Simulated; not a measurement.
# The self-interstitial O_i (4-fold void) in SnO2 (P4_2/mnm) at charge −1

How does the lattice of SnO2 (P4_2/mnm) respond to O_i (4-fold void) at charge −1, and which states lie at the filling edge? The model is a cell of 72 host atoms with 1 O put in.

Program: an electronic-structure code. Level of theory: plane-wave PAW DFT, PBEsol; relaxation and single points of a defect supercell at fixed charge in a uniform background. Results are calculated unless marked as measured.

## (1) Set-up

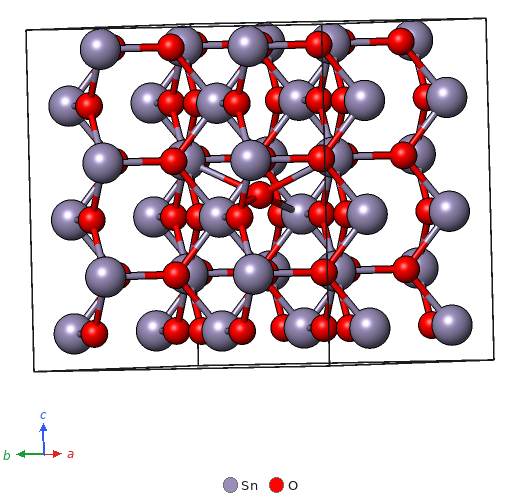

The cell as given, from a free direction (tin purple, oxygen red). Some periodic images of atoms are drawn too.

The cell holds 73 atoms: 24 Sn and 49 O. Cell: a = 9.537 Å, b = 9.538 Å, c = 9.634 Å, α = 90.0°, β = 90.0°, γ = 90.0°. It derives from SnO2 (space group P4_2/mnm). Nearest the centre at fractional (0.250, 0.000, 0.727): O73 at 0.00 Å, O15 at 1.82 Å, O36 at 1.82 Å, O35 at 2.01 Å, O16 at 2.01 Å, Sn14 at 2.45 Å, Sn50 at 2.45 Å, Sn31 at 2.60 Å. The cell carries charge −1.

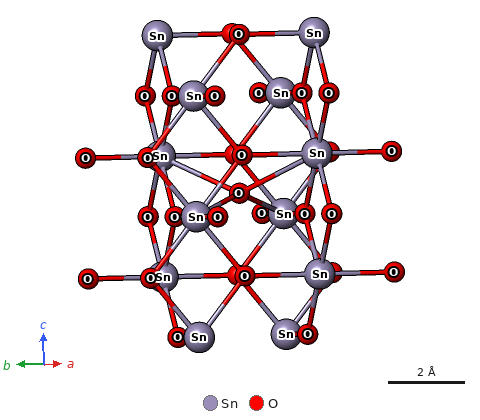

The atoms within 5 Å of the centre.

Structure file:

```xyz
73
Lattice="9.5366 0.0000 0.0000 0.0000 9.5379 0.0000 0.0000 0.0000 9.6341" Properties=species:S:1:pos:R:3 pbc="T T T"
Sn    2.3841    2.3845    1.6057
Sn    0.0000    0.0000    0.0000
O     1.4603    1.4609    0.0000
O     3.8444    0.9235    1.6057
O     0.9239    3.8454    1.6057
O     3.3080    3.3080    0.0000
Sn    2.3841    2.3845    4.8171
Sn    0.0000    0.0000    3.2114
O     1.4603    1.4609    3.2114
O     3.8444    0.9235    4.8171
O     0.9239    3.8454    4.8171
O     3.3080    3.3080    3.2114
Sn    2.3841    2.3845    8.0284
Sn    0.0000    0.0000    6.4228
O     1.4603    1.4609    6.4228
O     3.8444    0.9235    8.0284
O     0.9239    3.8454    8.0284
O     3.3080    3.3080    6.4228
Sn    2.3841    7.1534    1.6057
Sn    0.0000    4.7689    0.0000
O     1.4603    6.2299    0.0000
O     3.8444    5.6925    1.6057
O     0.9239    8.6143    1.6057
O     3.3080    8.0770    0.0000
Sn    2.3841    7.1534    4.8171
Sn    0.0000    4.7689    3.2114
O     1.4603    6.2299    3.2114
O     3.8444    5.6925    4.8171
O     0.9239    8.6143    4.8171
O     3.3080    8.0770    3.2114
Sn    2.3841    7.1534    8.0284
Sn    0.0000    4.7689    6.4228
O     1.4603    6.2299    6.4228
O     3.8444    5.6925    8.0284
O     0.9239    8.6143    8.0284
O     3.3080    8.0770    6.4228
Sn    7.1524    2.3845    1.6057
Sn    4.7683    0.0000    0.0000
O     6.2286    1.4609    0.0000
O     8.6127    0.9235    1.6057
O     5.6921    3.8454    1.6057
O     8.0763    3.3080    0.0000
Sn    7.1524    2.3845    4.8171
Sn    4.7683    0.0000    3.2114
O     6.2286    1.4609    3.2114
O     8.6127    0.9235    4.8171
O     5.6921    3.8454    4.8171
O     8.0763    3.3080    3.2114
Sn    7.1524    2.3845    8.0284
Sn    4.7683    0.0000    6.4228
O     6.2286    1.4609    6.4228
O     8.6127    0.9235    8.0284
O     5.6921    3.8454    8.0284
O     8.0763    3.3080    6.4228
Sn    7.1524    7.1534    1.6057
Sn    4.7683    4.7689    0.0000
O     6.2286    6.2299    0.0000
O     8.6127    5.6925    1.6057
O     5.6921    8.6143    1.6057
O     8.0763    8.0770    0.0000
Sn    7.1524    7.1534    4.8171
Sn    4.7683    4.7689    3.2114
O     6.2286    6.2299    3.2114
O     8.6127    5.6925    4.8171
O     5.6921    8.6143    4.8171
O     8.0763    8.0770    3.2114
Sn    7.1524    7.1534    8.0284
Sn    4.7683    4.7689    6.4228
O     6.2286    6.2299    6.4228
O     8.6127    5.6925    8.0284
O     5.6921    8.6143    8.0284
O     8.0763    8.0770    6.4228
O     2.3841    0.0000    7.0045
```

The host's dielectric constants go in as inputs: (4.60, 4.60, 4.91) for the electrons alone, (13.48, 13.48, 10.41) with the ions, from a response run on this crystal (DFPT, PBEsol) at that run's own cell.

The cell's shortest repeat is 9.5 Å.

Spin is on, and the cell's moment is fixed at 1 μB.

## (2) Relaxation, PBEsol

Random displacements of about 0.05 Å break the site symmetry at the start, so that the relaxation can reach a distorted minimum if there is one. Forces are taken at one point at (¼, ¼, ¼). The cell holds 1 electron more than the neutral one, with a uniform background that keeps it neutral on the whole. The electron count is odd, so at least one spin is unpaired; this run locks the moment at 1 μB.

The input, qm1_M1.relax/input.yaml:

```yaml
crystal:
  lattice:
    - [4.76829321, 0.0, 0.0]
    - [0.0, 4.76893569, 0.0]
    - [0.0, 0.0, 3.21137958]
  atoms:
    - { symbol: Sn, position: [0.5, 0.5, 0.5] }
    - { symbol: Sn, position: [0.0, 0.0, 0.0] }
    - { symbol: O, position: [0.3062512, 0.30634092, 0.0] }
    - { symbol: O, position: [0.8062512, 0.19365908, 0.5] }
    - { symbol: O, position: [0.1937488, 0.80634092, 0.5] }
    - { symbol: O, position: [0.6937488, 0.69365908, 0.0] }
  supercell: [2, 2, 3]
  defects: [{ interstitial: { symbol: O, position: [0.25, 0.0, 0.727055] } }]
total_charge: -1
basis:
  ecutwfc: 420
  xc_grid: 2
hamiltonian:
  xc: pbesol
  pseudopotentials: { kind: paw, paw: { folder: soft_1 }, xc_functional: pbe }
kpoints:
  mp_grid: { grid: [1, 1, 1], shift: [0.25, 0.25, 0.25] }
magnetization:
  spin_polarized: true
  initial_magnetization: 1
  spin_locking: { lock_magnetization: hard }
scf:
  occupations: { method: fixed }
  max_iter: 60
output:
  forces: true
  charged_corrections: { epsilon: [4.6, 4.6, 4.91], static_epsilon: [13.48, 13.48, 10.41] }
relax:
  f_tol: 0.02
  max_steps: 80
  random_displacement: { amplitude: 0.05, seed: 639 }
checkpoint:
  write: "../qm1_M1.relax.run"
  compress: false
  write_wavefunctions: true
  write_every: 100000
```

Command:

```sh
$ dft run input.yaml --threads 4 --pin off --max-ram 15073MiB --backend cpu --events-out ev --progress --plain --runs-dir out
```

Numbers of over 12 decimals in the logs are rounded to 6 here.

What it wrote:

```text
[... repeated set-up lines and file paths are left out, and long positions are rounded to six places ...]
Engine: dft, aarch64-unknown-linux-gnu
Pseudopotentials: kind: paw
Pseudopotential: Sn, paw, valence charge 14, recommended cutoff 420 eV (normal), soft_1/Sn.paw
Pseudopotential: O, paw, valence charge 6, recommended cutoff 420 eV (normal), soft_1/O.paw
Functional definition: PBEsol
  exchange = pbesol_x
  correlation = pbesol_c
Crystal: 73 atoms, lattice volume = 876.309 Å³
Basis set: ecut = 420 eV, 17113 PW (Γ), exchange–correlation on 128×128×144 points (8 copies of the dense FFT grid, shifted against one another)
Bands: 389, of which v1, the nominal top of the filled ones, is band 316 counted from 1 (315 counted from 0)
Symmetry: 1 space group operations
k-points: 1
Non-local potential: Sn, projectors of the file, l = 0: 2, l = 1: 2, l = 2: 2, l = 3: 1
Non-local potential: O, projectors of the file, l = 0: 2, l = 1: 2, l = 2: 1
PAW form: soft (Blöchl's): semilocal exchange-correlation on the pseudo side does not see the compensation charge
PAW frozen core: Sn, regenerated for the run's functional, and the local potential with it (the file was generated under x = pbe(κ = 0.804, μ = 0.219515), c = pbe(β = 0.066725))
PAW frozen core: O, regenerated for the run's functional, and the local potential with it (the file was generated under x = pbe(κ = 0.804, μ = 0.219515), c = pbe(β = 0.066725))
PAW one-centre angular grid: Sn, 590 points (default); XC on 64 Gauss nodes
PAW one-centre angular grid: O, 110 points (default); XC on 64 Gauss nodes
Initial density: superposition of atomic densities (chi_scale 0.1, normalization cell, long waves kept (reshape's long-wave potential 0.25 eV rms))
Starting moments: Σ|m| = 1 μB on 73 of 73 sites
Initial wavefunctions: pseudopotential atomic-orbital guess
Functional: x = pbesol(κ = 0.804, μ = 0.123457), c = pbesol(β = 0.046)
SCF iter   1: F=—  HF=-170267.384382 eV  |F-HF|=—  |Δ(HF+E_count)|=         —  Δρ=4.27e-2 (↑4.05e-2 ↓4.27e-2)  dr2=8.01e1  dr2_m=3.29e-2  M=1.000 μB ∫|m|=1.013 μB  β_m=0.30  ethr=3.10e-3  ⟨swp⟩=4.0  Hψ=2512  notcnv=0  defer=140
preconditioner: auto → Resta (q_TF=auto, 2.583 Å⁻¹)  ε∞=3.5  [insulator: Δε(μ)=0.133 eV  Ē_g=19.761 eV  n_scr=250 (ndim 8)  ℏωp=31.5 eV  f_vac=0.000  ε∞_Penn≈3.5]
spin=Collinear: Resta preconditioning applied to the charge; magnetization (m = ρ↑ − ρ↓) channel mixes plain (no charge-response kernel on spin).
SCF iter   2: F=—  HF=-170262.449646 eV  |F-HF|=—  |Δ(HF+E_count)|=    4.93e0  Δρ=3.58e-2 (↑3.58e-2 ↓2.92e-2)  dr2=3.05e1  dr2_m=6.10e-1  M=1.000 μB ∫|m|=1.063 μB  β_m=0.29  ethr=3.10e-3  ⟨swp⟩=3.5  Hψ=1488  notcnv=0  defer=141
SCF iter   3: F=—  HF=-170259.284933 eV  |F-HF|=—  |Δ(HF+E_count)|=    3.16e0  Δρ=1.95e-2 (↑1.95e-2 ↓1.87e-2)  dr2=7.23e0  dr2_m=5.49e-2  M=1.000 μB ∫|m|=1.018 μB  β_m=0.43  ethr=3.10e-3  ⟨swp⟩=3.0  Hψ=1150  notcnv=0  defer=139
SCF iter   4: F=—  HF=-170258.524483 eV  |F-HF|=—  |Δ(HF+E_count)|=   7.60e-1  Δρ=1.69e-2 (↑7.24e-3 ↓1.69e-2)  dr2=5.87e0  dr2_m=3.49e-1  M=1.000 μB ∫|m|=1.062 μB  β_m=0.45  ethr=1.15e-3  ⟨swp⟩=2.5  Hψ=1196  notcnv=0  defer=139
SCF iter   5: F=—  HF=-170258.044305 eV  |F-HF|=—  |Δ(HF+E_count)|=   4.80e-1  Δρ=3.51e-3 (↑3.44e-3 ↓3.51e-3)  dr2=3.05e-1  dr2_m=1.90e-2  M=1.000 μB ∫|m|=1.045 μB  β_m=0.43  ethr=9.30e-4  ⟨swp⟩=2.5  Hψ=898  notcnv=0  defer=142
SCF iter   6: F=—  HF=-170258.028136 eV  |F-HF|=—  |Δ(HF+E_count)|=   1.62e-2  Δρ=2.48e-3 (↑1.90e-3 ↓2.48e-3)  dr2=4.38e-2  dr2_m=2.24e-2  M=1.000 μB ∫|m|=1.050 μB  β_m=0.56  ethr=4.84e-5  ⟨swp⟩=3.0  Hψ=1043  notcnv=0  defer=143
SCF iter   7: F=—  HF=-170258.052889 eV  |F-HF|=—  |Δ(HF+E_count)|=   2.48e-2  Δρ=2.79e-3 (↑1.15e-3 ↓2.79e-3)  dr2=7.41e-2  dr2_m=2.07e-2  M=1.000 μB ∫|m|=1.057 μB  β_m=0.73  ethr=6.95e-6  ⟨swp⟩=3.0  Hψ=1277  notcnv=0  defer=143
SCF iter   8: F=—  HF=-170258.065275 eV  |F-HF|=—  |Δ(HF+E_count)|=   1.24e-2  Δρ=1.29e-3 (↑1.28e-3 ↓1.29e-3)  dr2=4.30e-2  dr2_m=2.31e-3  M=1.000 μB ∫|m|=1.063 μB  β_m=0.58  ethr=6.95e-6  ⟨swp⟩=3.0  Hψ=1280  notcnv=0  defer=143
SCF iter   9: F=—  HF=-170258.060689 eV  |F-HF|=—  |Δ(HF+E_count)|=   4.59e-3  Δρ=6.76e-4 (↑3.47e-4 ↓6.76e-4)  dr2=6.99e-3  dr2_m=9.97e-4  M=1.000 μB ∫|m|=1.067 μB  β_m=0.78  ethr=6.82e-6  ⟨swp⟩=3.0  Hψ=1359  notcnv=0  defer=143
SCF iter  10: F=—  HF=-170258.062612 eV  |F-HF|=—  |Δ(HF+E_count)|=   1.92e-3  Δρ=5.25e-4 (↑3.33e-4 ↓5.25e-4)  dr2=3.17e-3  dr2_m=9.94e-4  M=1.000 μB ∫|m|=1.080 μB  β_m=0.77  ethr=1.11e-6  ⟨swp⟩=2.0  Hψ=987  notcnv=0  defer=143
SCF iter  11: F=—  HF=-170258.063066 eV  |F-HF|=—  |Δ(HF+E_count)|=   4.53e-4  Δρ=3.27e-4 (↑2.62e-4 ↓3.27e-4)  dr2=7.13e-4  dr2_m=5.56e-4  M=1.000 μB ∫|m|=1.095 μB  β_m=0.88  ethr=5.02e-7  ⟨swp⟩=2.0  Hψ=1274  notcnv=0  defer=140
SCF iter  12: F=—  HF=-170258.064128 eV  |F-HF|=—  |Δ(HF+E_count)|=   1.06e-3  Δρ=2.22e-4 (↑2.22e-4 ↓1.87e-4)  dr2=3.74e-4  dr2_m=2.35e-4  M=1.000 μB ∫|m|=1.131 μB  β_m=0.94  ethr=1.13e-7  ⟨swp⟩=3.0  Hψ=1277  notcnv=0  defer=143
SCF iter  13: F=—  HF=-170258.064680 eV  |F-HF|=—  |Δ(HF+E_count)|=   5.52e-4  Δρ=1.83e-4 (↑1.83e-4 ↓1.82e-4)  dr2=5.19e-4  dr2_m=1.28e-4  M=1.000 μB ∫|m|=1.162 μB  β_m=0.73  ethr=5.92e-8  ⟨swp⟩=3.0  Hψ=1276  notcnv=0  defer=143
SCF iter  14: F=—  HF=-170258.064909 eV  |F-HF|=—  |Δ(HF+E_count)|=   2.29e-4  Δρ=1.16e-4 (↑1.12e-4 ↓1.16e-4)  dr2=1.36e-4  dr2_m=7.74e-5  M=1.000 μB ∫|m|=1.207 μB  β_m=0.96  ethr=5.92e-8  ⟨swp⟩=3.0  Hψ=1397  notcnv=0  defer=143
SCF iter  15: F=—  HF=-170258.065016 eV  |F-HF|=—  |Δ(HF+E_count)|=   1.07e-4  Δρ=1.63e-4 (↑9.35e-5 ↓1.63e-4)  dr2=3.40e-4  dr2_m=5.97e-5  M=1.000 μB ∫|m|=1.215 μB  β_m=0.89  ethr=2.16e-8  ⟨swp⟩=3.0  Hψ=1515  notcnv=0  defer=143
SCF iter  16: F=—  HF=-170258.064995 eV  |F-HF|=—  |Δ(HF+E_count)|=   2.17e-5  Δρ=7.87e-5 (↑7.87e-5 ↓6.83e-5)  dr2=5.07e-5  dr2_m=3.14e-5  M=1.000 μB ∫|m|=1.209 μB  β_m=0.95  ethr=2.16e-8  ⟨swp⟩=2.0  Hψ=1274  notcnv=0  defer=143
SCF iter  17: F=—  HF=-170258.065073 eV  |F-HF|=—  |Δ(HF+E_count)|=   7.83e-5  Δρ=8.46e-5 (↑5.41e-5 ↓8.46e-5)  dr2=1.14e-4  dr2_m=1.07e-5  M=1.000 μB ∫|m|=1.217 μB  β_m=0.81  ethr=8.04e-9  ⟨swp⟩=3.0  Hψ=1394  notcnv=0  defer=143
SCF iter  18: F=—  HF=-170258.065076 eV  |F-HF|=—  |Δ(HF+E_count)|=   3.15e-6  Δρ=4.03e-5 (↑4.03e-5 ↓2.17e-5)  dr2=1.49e-5  dr2_m=4.79e-6  M=1.000 μB ∫|m|=1.220 μB  β_m=0.90  ethr=8.04e-9  ⟨swp⟩=2.5  Hψ=1272  notcnv=0  defer=143
SCF iter  19: F=—  HF=-170258.065092 eV  |F-HF|=—  |Δ(HF+E_count)|=   1.56e-5  Δρ=1.90e-5 (↑1.80e-5 ↓1.90e-5)  dr2=6.79e-6  dr2_m=7.50e-7  M=1.000 μB ∫|m|=1.227 μB  β_m=0.83  ethr=1.58e-9  ⟨swp⟩=4.0  Hψ=2323  notcnv=0
[...]
relax step  12: F+E_penalty+E_count = -170263.20885633 eV  Δ(F+E_penalty+E_count) = -1.170e-2 eV  max|allowed force component| = 3.199e-1 eV/Å  Δτ_max = 0.1953 Å  (9 SCF iters, accepted)
relax step  13: F+E_penalty+E_count = -170263.23938058 eV  Δ(F+E_penalty+E_count) = -3.052e-2 eV  max|allowed force component| = 7.566e-1 eV/Å  Δτ_max = 0.1720 Å  (6 SCF iters, dr2 threshold 1.00e-4 eV, accepted)
relax step  14: F+E_penalty+E_count = -170263.29998115 eV  Δ(F+E_penalty+E_count) = -6.060e-2 eV  max|allowed force component| = 8.472e-1 eV/Å  Δτ_max = 0.1064 Å  (6 SCF iters, dr2 threshold 1.00e-4 eV, accepted)
relax step  15: F+E_penalty+E_count = -170263.46279204 eV  Δ(F+E_penalty+E_count) = -1.628e-1 eV  max|allowed force component| = 3.589e-1 eV/Å  Δτ_max = 0.2000 Å  (6 SCF iters, dr2 threshold 1.00e-4 eV, accepted)
relax step  16: F+E_penalty+E_count = -170263.52498712 eV  Δ(F+E_penalty+E_count) = -6.220e-2 eV  max|allowed force component| = 2.277e-1 eV/Å  Δτ_max = 0.1637 Å  (7 SCF iters, dr2 threshold 2.31e-5 eV, accepted)
relax step  17: F+E_penalty+E_count = -170263.53170873 eV  Δ(F+E_penalty+E_count) = -6.722e-3 eV  max|allowed force component| = 6.985e-2 eV/Å  Δτ_max = 0.0307 Å  (5 SCF iters, dr2 threshold 9.30e-6 eV, accepted)
relax step  18: F+E_penalty+E_count = -170263.53224601 eV  Δ(F+E_penalty+E_count) = -5.373e-4 eV  max|allowed force component| = 3.875e-2 eV/Å  Δτ_max = 0.0047 Å  (6 SCF iters, dr2 threshold 4.59e-7 eV, accepted)
SCF iter   1: F=—  HF=-170263.531000 eV  |F-HF|=—  |Δ(HF+E_count)|=         —  Δρ=1.59e-4 (↑1.59e-4 ↓1.59e-4)  dr2=2.48e-4  dr2_m=1.40e-7  M=1.000 μB ∫|m|=1.037 μB  β_m=0.30  ethr=5.84e-7  ⟨swp⟩=4.0  Hψ=1739  notcnv=0  defer=143
SCF iter   2: F=—  HF=-170263.530966 eV  |F-HF|=—  |Δ(HF+E_count)|=   3.40e-5  Δρ=1.11e-4 (↑1.10e-4 ↓1.11e-4)  dr2=1.22e-4  dr2_m=7.60e-8  M=1.000 μB ∫|m|=1.037 μB  β_m=0.62  ethr=3.93e-8  ⟨swp⟩=2.0  Hψ=848  notcnv=0  defer=139
SCF iter   3: F=—  HF=-170263.530947 eV  |F-HF|=—  |Δ(HF+E_count)|=   1.90e-5  Δρ=1.74e-5 (↑1.74e-5 ↓1.74e-5)  dr2=8.14e-6  dr2_m=2.05e-9  M=1.000 μB ∫|m|=1.037 μB  β_m=0.63  ethr=1.93e-8  ⟨swp⟩=2.0  Hψ=1270  notcnv=0  defer=139
SCF iter   4: F=—  HF=-170263.532323 eV  |F-HF|=—  |Δ(HF+E_count)|=   1.38e-3  Δρ=8.55e-6 (↑8.45e-6 ↓8.55e-6)  dr2=2.28e-6  dr2_m=4.95e-10  M=1.000 μB ∫|m|=1.037 μB  β_m=0.66  ethr=1.29e-9  ⟨swp⟩=2.0  Hψ=1270  notcnv=0  defer=139
SCF iter   5: F=—  HF=-170263.532323 eV  |F-HF|=—  |Δ(HF+E_count)|=   2.35e-7  Δρ=3.57e-6 (↑3.55e-6 ↓3.57e-6)  dr2=4.45e-7  dr2_m=8.34e-11  M=1.000 μB ∫|m|=1.037 μB  β_m=0.63  ethr=3.62e-10  ⟨swp⟩=2.0  Hψ=1270  notcnv=0  defer=139
SCF iter   6: F=-170263.532323 eV  HF=-170263.532323 eV  |F-HF|=1.49e-8  |Δ(HF+E_count)|=   5.76e-8  Δρ=1.19e-6 (↑1.18e-6 ↓1.19e-6)  dr2=5.08e-8  dr2_m=1.18e-11  M=1.000 μB ∫|m|=1.037 μB  ethr=1.58e-11  ⟨swp⟩=4.0  Hψ=2341  notcnv=0
SCF 19 converged in 6 iterations: F = -170263.532323 eV  dr2 = 5.08e-8
relax step  19: F+E_penalty+E_count = -170263.53232288 eV  Δ(F+E_penalty+E_count) = -7.687e-5 eV  max|allowed force component| = 1.116e-2 eV/Å  Δτ_max = 0.0045 Å  (6 SCF iters, accepted)
NSCF: frozen V_eff on 1 k-points
the band table was solved once a step of the walk had ended and its energy, with any forces and stress, was formed, with the checks that follow a solve (3348 applications of the Hamiltonian). They found nothing against the state; [...]
SCF converged after 6 iterations
Stability checked in part: among states of this total moment the steps that led to this state did not find it unstable. No probe was made; neither looks for a lower state of another moment (fixed_total_moment; see scf.lower_state_search)
Magnetization: 1.0000 μB (316.0000 up, 315.0000 down)
Absolute magnetization: 1.0216 μB (∫|ρ↑−ρ↓|, with the PAW one-centre terms)
Spin contamination: 0.0001 ħ² per cell (⟨S²⟩ above its minimum at these occupations)
Per-site moments (μB) at R_I (Å): [(0.0064257, 0.840255), (0.00692293, 0.850001), (0.00915529, 0.840829), [... 70 left out ...]
Free energy (F): -170263.532323 eV
Harris-Foulkes:  -170263.532323 eV  (|F-HF|=1.49e-8)
Internal energy: -170263.532323 eV  (E = F + TS)
E sigma→0 (E₀):  -170263.532323 eV
Fermi energy:    11.296471 (↑ 11.296471, ↓ 9.227262) eV
--- Per-component energies (eV) ---
  E_band       = -1521.836013
  E_kinetic    = 12379.335462
  E_local      = -38431.036724  (includes V_loc(G=0)·N_el)
  E_nonlocal   = 6129.748628
  E_hartree    = 17404.649214
  E_xc         = -6449.336455
  E_vxc        = -6375.090229  (∫ρ·V_xc dr)
  E_paw        = -110905.739693  (= ΣΔE_a)
  E_vpaw       = -10034.138287  (= ΣTr[D̂ρ^β])
  E_aug_tail   = 0.047358  (compensation charges beyond the density's cutoff)
  E_ewald      = -50399.765370
  E_core_change = 8.565257  (= ΣΔE_core)
  E_smearing   = -0.000000  (= −TS)
  E_closure    = -0.000000  (closes the sum)
  E_deformation_potential = -17.632041  (in the stress; not in F)
  Σ components = -170263.532323   (vs F -170263.532323, Δ=0.00e0)
--- Forces (eV/Å), atoms counted from 1 ---
  atom   1  Sn     0.00047907     0.00083697    -0.00051956
  atom   2  Sn     0.00257001     0.00407918    -0.00485323
  [... 10 atoms left out ...]
  atom  13  Sn    -0.00884916    -0.00754785    -0.00743845
  atom  14  Sn     0.01094749     0.00866064    -0.00304316
  atom  15  O      0.00405657    -0.00172601    -0.00598276
  atom  16  O      0.00423748    -0.00099082     0.00234246
  [... 12 atoms left out ...]
  atom  29  O     -0.00169308    -0.00648246    -0.00460575
  [... 1 atom left out ...]
  atom  31  Sn    -0.00131345     0.00609498    -0.00226301
  [... 3 atoms left out ...]
  atom  35  O     -0.00047646    -0.00348435     0.00354166
  atom  36  O      0.00157249    -0.00149044     0.00023232
  [... 13 atoms left out ...]
  atom  50  Sn    -0.00866045     0.00287770    -0.00197744
  [... 22 atoms left out ...]
  atom  73  O     -0.00045264     0.00635067     0.00671308
  max |Σ_I F_I| component: 1.05e-4 eV/Å
--- Charged-cell corrections in eV (Makov–Payne, q = -1.000 e, ε = [13.480, 13.480, 10.410]) ---
  F (periodic)     = -170263.532323  (uncorrected; the corrections below are reported, never added to it)
  E_corr1          = +0.171457  (monopole, q²α_M/2ε̄L, of the cell on which ε is isotropic)
  F Makov-Payne    = -170263.360866  (F + E_corr1; no measured alignment; for a localised charge, not one spread in a band: unchecked)
  no potential alignment in this run, which stands beside a crystal: run the host's input off dft write-host-input, and read the two finished runs by dft place-levels (neither reads a slab, a wire or a sheet, whose cell leaves a vacuum)
--- Band table (eV) ---
  k-point 0 ↑: bands = ["-12.6724", "-11.7163", "-11.6761", "-11.6610", [... 381 left out ...] "19.9469", "20.0298", "20.0673", "20.1315"]
  k-point 0 ↓: bands = ["-12.6625", "-11.7075", "-11.6673", "-11.6530", [... 381 left out ...] "19.9717", "20.0541", "20.0926", "20.1567"]
--- Relaxed structure (19 steps of the walk, 19 accepted, 0 SCFs on fresh bases) ---
  F+E_penalty+E_count = -170263.53232288 eV   max|allowed force component| = 1.116e-2 eV/Å
  atoms:
    - { symbol: Sn, position: [0.249457, 0.245442, 0.167318] }
    - { symbol: Sn, position: [0.001698, -0.001503, -1.5914172590327772e-5] }
    [... 10 atoms left out ...]
    - { symbol: Sn, position: [0.258326, 0.258438, 0.842818] }
    - { symbol: Sn, position: [-0.005747, -0.009722, 0.667313] }
    - { symbol: O, position: [0.103391, 0.188533, 0.713061] }
    - { symbol: O, position: [0.402981, 0.097930, 0.832492] }
    [... 12 atoms left out ...]
    - { symbol: O, position: [0.084474, 0.884577, 0.497791] }
    [... 1 atom left out ...]
    - { symbol: Sn, position: [0.251746, 0.748091, 0.833547] }
    [... 3 atoms left out ...]
    - { symbol: O, position: [0.099299, 0.902968, 0.832045] }
    - { symbol: O, position: [0.349508, 0.843885, 0.665445] }
    [... 13 atoms left out ...]
    - { symbol: Sn, position: [0.500030, -0.000705, 0.664875] }
    [... 22 atoms left out ...]
    - { symbol: O, position: [0.192220, 0.099326, 0.621348] }
```

Elapsed: 10 min, on 4 threads of Arm Neoverse V2, shared host; peak memory 3.7 GiB; 41 min of CPU time.

(Part 1 of 2 ends here.)

[Logs are printed without paths, hosts, clocks, repeated set-up lines and the standing remarks that a program may print on its own settings, such as how far it seeks lower states.]

[Hosts, paths, dates, database ids (printed as entryN), source tags and the programs' standing remarks are cut or masked in the printed files.]

[A defect's name tells the site on which it was built; relaxed atoms can leave that site.]

[For some hosts the program warned that the k-mesh of the response run may be too coarse for force constants and the static dielectric constant; such warnings are not shown here.]
